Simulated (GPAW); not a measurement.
**BeTe (F-43m): how ε∞ follows the gap**

The empty bands of BeTe (F-43m) are shifted up rigidly by Δ, and ε∞ is computed for each shift.

It takes space group F-43m (No. 216, cubic). Conventional cell: a = 5.540 Å, b = 5.540 Å, c = 5.540 Å, α = 90.00°, β = 90.00°, γ = 90.00°. Te on site c is surrounded by 4 Be at 2.40 Å. Be on site a is surrounded by 4 Te at 2.40 Å.

Method: GPAW 26.7.0, PBE, RPA, k-mesh 11×11×11, local fields up to 50 eV, Lorentzian half width 0.15 eV.

Launch of the response step: `OMP_NUM_THREADS=1 python df.py`. The series took 2.2 min in all, its band step included, on 1 thread of Arm Neoverse V1, with other jobs on the host.

```
Δ (eV)     ε∞
  0.00  7.038
  0.40  6.654
  0.80  6.318
  1.20  6.022
  1.60  5.758
  2.00      ?
```

With one effective transition at E₀ and fixed dipole strength, ε∞ − 1 = A/(E₀ + Δ), so 1/(ε∞ − 1) is linear in Δ.

Working, on the rows shown:

| x = Δ (eV) | y = 1/(ε∞ − 1) |
| --- | --- |
| 0 | 0.165618 |
| 0.4 | 0.176866 |
| 0.8 | 0.188041 |
| 1.2 | 0.199124 |
| 1.6 | 0.210172 |

Means: x̄ = 0.8, ȳ = 0.18796. Σ(x − x̄)(y − ȳ) = 0.04455, Σ(x − x̄)² = 1.6. Slope = 0.04455 / 1.6 = 0.02784; intercept = ȳ − slope · x̄ = 0.16569. Turned back into ε∞, the line misses the rows shown by at most 0.0027.

**Question.** Fill in the last column of the withheld row.

**Answer.** At x = 2 the line gives y = 0.22137, that is 5.517. The run gave 5.523, so the extrapolation is off by 0.0058, 0.4 % of the range in the table.

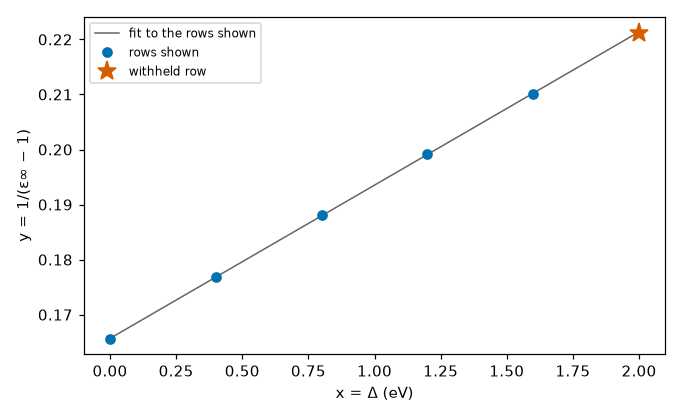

Refitted with all rows, the slope is 0.02774 and the intercept 0.16574. These give E₀ = intercept/slope = 6.0 eV, far above the least direct gap of 3.58 eV: most of the screening comes from transitions well over the edge. Over the first step ε∞ falls by 14 % per eV. The cell comes from an older database entry, whose edges can be off by a per cent or so. Excitons are left out; PBE gaps are as a rule too small. The values come from a sum over the points of one k-mesh and carry its error, which grows as the direct gap shrinks. Spin-orbit coupling is left out.

[Logs are printed without paths, hosts, clocks, repeated set-up lines and the standing remarks that a program may print on its own settings, such as how far it seeks lower states.]
